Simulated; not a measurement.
**CH5FOSSi: inputs that go wrong**

Aim: try 3 inputs for CH5FOSSi as typed, read how each ends, and find what has to change.

Program: an electronic-structure code, Gaussian basis. Level of theory: the settings change from run to run. These are calculated values, not measurements.

## Step 1: The geometry

The geometry comes from an earlier relaxation with PBE0-D4 in a triple-zeta def2 set; it is a stationary point, not always the lowest conformer.

SMILES `C[Si](O)(F)S`, 10 atoms, charge 0, spin multiplicity 1.

Atoms are counted from 1 here; the program's logs count them from 0.

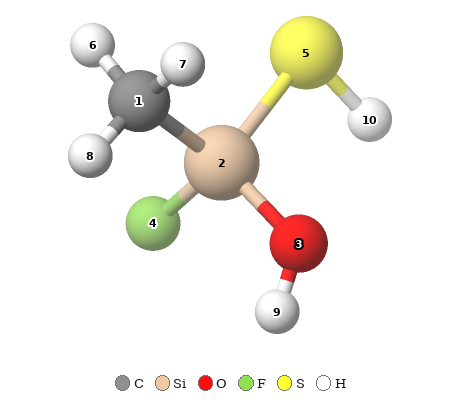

The geometry (carbon grey, silicon light orange, oxygen red, fluorine green, sulfur yellow, hydrogen white); atoms are numbered from 1 in the order of the file.

As a file:

```
C    -1.44862   -0.16004    0.10153
Si    0.37425   -0.08284   -0.17058
O     1.27208   -0.25952    1.18435
F     0.77895   -1.29370   -1.13861
S     0.85685    1.78747   -1.04050
H    -1.98778    0.01841   -0.83171
H    -1.76027    0.59000    0.83086
H    -1.73505   -1.14621    0.47540
H     1.55925   -1.14701    1.40676
H     2.17344    1.64223   -0.81460
```

## Step 2: Input 1

in.yaml reads:

```yaml
crystal:
  periodic: [false, false, false]
  atoms:
    - {symbol: C, position_ang: [-1.411210, 0.001118, 0.060601]}
    - {symbol: Si, position_ang: [0.289494, -0.163353, -0.143195]}
    - {symbol: O, position_ang: [1.425578, -0.263401, 1.262327]}
    - {symbol: F, position_ang: [0.849330, -1.334987, -1.167573]}
    - {symbol: S, position_ang: [0.798456, 1.716827, -0.956627]}
    - {symbol: H, position_ang: [-2.056569, 0.072715, -0.853822]}
    - {symbol: H, position_ang: [-1.658090, 0.596943, 0.885610]}
    - {symbol: H, position_ang: [-1.689405, -1.075349, 0.645243]}
    - {symbol: H, position_ang: [1.479351, -1.234191, 1.520976]}
    - {symbol: H, position_ang: [2.268344, 1.791107, -0.710218]}
basis:
  gaussian: {orbitals: STO-3G, fitting: {mean_field: def2-universal-jkfit}}
magnetization: {spin_polarized: true, initial_magnetization: 10}
hamiltonian: {xc: {name: wB97X-V}}
output: {forces: true}
```

On the command line:

```console
> dft run in.yaml --threads 4 --pin off --events-out ev --progress --plain --max-ram 10444MiB
```

Log:

```text
Functional definition: wB97X-V
  name "wB97X-V"
  cite "Mardirossian & Head-Gordon, Phys. Chem. Chem. Phys. 16, 9904 (2014) doi:10.1039/C3CP54374A"
  cite "Becke, J. Chem. Phys. 107, 8554 (1997) doi:10.1063/1.475007"
  cite "Vydrov & Van Voorhis, J. Chem. Phys. 133, 244103 (2010) doi:10.1063/1.3521275"
  parameter omega = 0.3/bohr
  parameter cx = 0.167
  parameter cx1 = 0.603
  parameter cx2 = 1.194
  parameter css0 = 0.556
  parameter css1 = -0.257
  parameter cos0 = 1.219
  parameter cos1 = -1.850
  parameter b = 6.0
  parameter c = 0.01
  exchange = spin_sum(e_x_unif_sr(omega)*poly(b97_u_x, 1 - cx, cx1, cx2)) + cx*exact_x_sr(omega) + exact_x_lr(omega)
  correlation = spin_sum(e_c_pw_same_spin*poly(b97_u_same, css0, css1))
      + integral(e_c_pw_opposite_spin*poly(b97_u_opposite, cos0, cos1)) + vv10(b, c)
575 factors; integrals over basis functions are off by at most 8.7e-3 eV
575 factors; integrals over basis functions are off by at most 3.1e-7 eV
mean field evaluation 1: about -24236.8560 eV, gradient 3.4e1 eV
mean field evaluation 2: about -24231.1744 eV, gradient 3.9e1 eV
mean field evaluation 4: about -24250.4329 eV, gradient 7.2e0 eV
mean field evaluation 8: about -24251.7359 eV, gradient 5.7e-1 eV
mean field evaluation 16: about -24251.7759 eV, gradient 3.8e-2 eV
mean field evaluation 32: about -24251.7766 eV, gradient 2.7e-5 eV
mean field -24251.77662880 eV, -891.2363526639 hartree, gradient 3.2e-7 eV, S^2 30.001428; 6 other end points of the search recorded, 0 dependent functions left out
the calculation of the forces begins
reference -24251.77662864 eV, -891.2363526579 hartree; 34, 24 occupied and 4, 14 virtual orbitals, 575 factors
Total energy: -24251.77662864 eV, -891.2363526579 hartree
Atom 0 at    -1.411210     0.001118     0.060601 Å, force    -3.477011    -4.452136     1.203795 eV/Å
Atom 1 at     0.289494    -0.163353    -0.143195 Å, force   -12.276885    -0.608153     3.527250 eV/Å
Atom 2 at     1.425578    -0.263401     1.262327 Å, force     7.086685    23.785450     2.370004 eV/Å
Atom 3 at     0.849330    -1.334987    -1.167573 Å, force     6.505791   -11.649880    -9.549340 eV/Å
Atom 4 at     0.798456     1.716827    -0.956627 Å, force    -6.850094    12.106850    -7.042953 eV/Å
Atom 5 at    -2.056569     0.072715    -0.853822 Å, force    -0.532350     0.548839     0.514305 eV/Å
Atom 6 at    -1.658090     0.596943     0.885610 Å, force    -1.999455     2.744245     1.501375 eV/Å
Atom 7 at    -1.689405    -1.075349     0.645243 Å, force    -0.565366     2.110981    -1.812089 eV/Å
Atom 8 at     1.479351    -1.234191     1.520976 Å, force     1.951373   -25.447194     7.637152 eV/Å
Atom 9 at     2.268344     1.791107    -0.710218 Å, force    10.157311     0.860998     1.650501 eV/Å
Dipole moment:     0.078978     0.216466    -0.406386 e Å
```

Wall time 13 s (4 threads of Arm Neoverse V1, shared host); peak memory 0.32 GiB.

**Diagnosis.** It ended without an error, which proves nothing about the input. The spin is set far too high for this molecule. Its coordinates are also moved off the relaxed structure (shortest distance 1.01 Å, against 0.96 Å), and have to be restored too. It asks for 10 unpaired electrons; the ground state has 0. Its energy belongs to an excited spin state, not the ground state. To mend it, set initial_magnetization back to that of the ground state.

## Step 3: Input 2

in.yaml reads:

```yaml
crystal:
  periodic: [true, true, true]
  atoms:
    - {symbol: C, position_ang: [-1.500199, -0.113532, 0.188407]}
    - {symbol: Si, position_ang: [0.343550, -0.149674, -0.107634]}
    - {symbol: O, position_ang: [1.248503, -0.273413, 1.168682]}
    - {symbol: F, position_ang: [0.622123, -1.226446, -1.116122]}
    - {symbol: S, position_ang: [0.877145, 1.736795, -1.025655]}
    - {symbol: H, position_ang: [-2.008982, 0.031346, -0.847220]}
    - {symbol: H, position_ang: [-1.804926, 0.563486, 0.738893]}
    - {symbol: H, position_ang: [-1.847066, -1.129663, 0.557605]}
    - {symbol: H, position_ang: [1.617133, -1.040543, 1.317067]}
    - {symbol: H, position_ang: [2.229487, 1.776140, -0.868518]}
basis:
  gaussian: {orbitals: "6-31G*"}
total_charge: 1
magnetization: {spin_polarized: true, initial_magnetization: 1}
hamiltonian: {xc: {name: B2GP-PLYP}}
accuracy: high
output: {forces: true}
```

The command is unchanged.

Log:

```text
Error: YAML parse error: error: line 2 column 3: crystal: missing field `lattice` (a structure is typed as `lattice` and `atoms`, a molecule's as `atoms` in Å alone, or read from a run's directory, `checkpoint`)
 --> <input>:2:3
  |
1 | crystal:
2 |   periodic: [true, true, true]
  |   ^ crystal: missing field `lattice` (a structure is typed as `lattice` and `atoms`, a molecule's as `atoms` in Å alone, or read from a run's directory, `checkpoint`)
3 |   atoms:
4 |     - {symbol: C, position_ang: [-1.500199, -0.113532, 0.188407]}
  |
```

It took 0.05 s on 4 threads of Arm Neoverse V1, shared host.

Diagnosis: Refused before any calculation. The molecule is marked periodic without a cell. It also asks for charge 1 and multiplicity 2, another species or state than the molecule above. Its coordinates are also moved off the relaxed structure (shortest distance 0.86 Å, against 0.96 Å), and have to be restored too. Fix: set periodic to false, or give a lattice, and set charge and spin to those of the species named.

## Step 4: Input 3

in.yaml reads:

```yaml
crystal:
  periodic: [false, false, false]
  atoms:
    - {symbol: C, position_ang: [-1.448624, -0.160035, 0.101528]}
    - {symbol: Si, position_ang: [0.374248, -0.082844, -0.170575]}
    - {symbol: O, position_ang: [1.272078, -0.259519, 1.184349]}
    - {symbol: F, position_ang: [0.778948, -1.293695, -1.138611]}
    - {symbol: S, position_ang: [0.856848, 1.787474, -1.040496]}
    - {symbol: H, position_ang: [-1.987779, 0.018409, -0.831715]}
    - {symbol: H, position_ang: [-1.760266, 0.590003, 0.830862]}
    - {symbol: H, position_ang: [-1.735047, -1.146215, 0.475398]}
    - {symbol: H, position_ang: [1.559254, -1.147007, 1.406761]}
    - {symbol: H, position_ang: [2.173440, 1.642229, -0.814600]}
basis:
  gaussian: {orbitals: def2-mTZVPP}
magnetization: {spin_polarized: true, initial_magnetization: 4}
hamiltonian: {xc: {name: revPBE}, dispersion: d3bjatm, pseudopotentials: {relativity: scalar}}
output: {forces: true}
```

Same command.

Log:

```text
Functional definition: revPBE
  name "revPBE"
  cite "Zhang & Yang, Phys. Rev. Lett. 80, 890 (1998) doi:10.1103/PhysRevLett.80.890"
  cite "Perdew, Burke & Ernzerhof, Phys. Rev. Lett. 77, 3865 (1996) doi:10.1103/PhysRevLett.77.3865"
  parameter kappa = 1.245
  parameter beta = 0.06672455060314922
  exchange = pbe_x(kappa = kappa, mu = beta*pi^2/3)
  correlation = pbe_c(beta = beta)
1269 factors; their error is unknown
mean field evaluation 1: about -24608.9709 eV, gradient 6.6e1 eV
mean field evaluation 2: about -24385.1717 eV, gradient 1.9e2 eV
mean field evaluation 4: about -24578.9201 eV, gradient 8.3e1 eV
mean field evaluation 8: about -24628.5928 eV, gradient 3.0e0 eV
mean field evaluation 16: about -24628.6054 eV, gradient 1.0e-1 eV
mean field evaluation 32: about -24628.6054 eV, gradient 9.5e-6 eV
mean field evaluation 64: about -24628.4957 eV, gradient 1.4e0 eV
mean field evaluation 96: about -24628.2766 eV, gradient 1.5e0 eV
mean field -24628.60544994 eV, -905.0845564168 hartree, gradient 9.5e-6 eV, S^2 6.005370; 10 other end points of the search recorded, 0 dependent functions left out
the calculation of the forces begins
reference -24628.60550406 eV, -905.0845584059 hartree; 31, 27 occupied and 115, 119 virtual orbitals, 1269 factors
Total energy: -24629.15684333 eV, -905.1048197504 hartree
Relativity: scalar
Atom 0 at    -1.448624    -0.160035     0.101528 Å, force    -2.406748    -0.496866     0.217428 eV/Å
Atom 1 at     0.374248    -0.082844    -0.170575 Å, force    -0.408022    -0.704708     0.900489 eV/Å
Atom 2 at     1.272078    -0.259519     1.184349 Å, force    -0.458101     2.129162     1.316677 eV/Å
Atom 3 at     0.778948    -1.293695    -1.138611 Å, force    -0.113345    -0.659448    -1.029800 eV/Å
Atom 4 at     0.856848     1.787474    -1.040496 Å, force    -5.100105     3.955301    -3.590809 eV/Å
Atom 5 at    -1.987779     0.018409    -0.831715 Å, force     0.129917     0.131068    -0.415035 eV/Å
Atom 6 at    -1.760266     0.590003     0.830862 Å, force     0.265034     0.213233     0.075432 eV/Å
Atom 7 at    -1.735047    -1.146215     0.475398 Å, force     0.019181    -0.668039     0.313611 eV/Å
Atom 8 at     1.559254    -1.147007     1.406761 Å, force     1.682213    -3.552523     1.258427 eV/Å
Atom 9 at     2.173440     1.642229    -0.814600 Å, force     6.389977    -0.347178     0.953580 eV/Å
Dipole moment:    -0.476887    -0.100909     0.077005 e Å
```

Wall time 9.5 s (4 threads of Arm Neoverse V1, shared host); peak memory 0.3 GiB.

What is wrong: The run converged, but a converged run isn't a right one. The spin is set far too high for this molecule. It asks for 4 unpaired electrons; the ground state has 0. Its energy belongs to an excited spin state, not the ground state. Fix: set initial_magnetization back to that of the ground state.

## Step 5: Summary

| input | level | ended | cause | time |
| --- | --- | --- | --- | --- |
| 1 | wB97X-V/STO-3G | converged | the spin is set far too high for this molecule | 13 s |
| 2 | B2GP-PLYP/6-31G* | refused | the molecule is marked periodic without a cell | 0.05 s |
| 3 | revPBE/def2-mTZVPP | converged | the spin is set far too high for this molecule | 9.5 s |

**Reading.** 2 converged, 1 refused. A refusal costs next to no computing time. The dangerous case is the input that converges on a wrong geometry, charge, spin, basis or grid: often only a look at the input shows it.
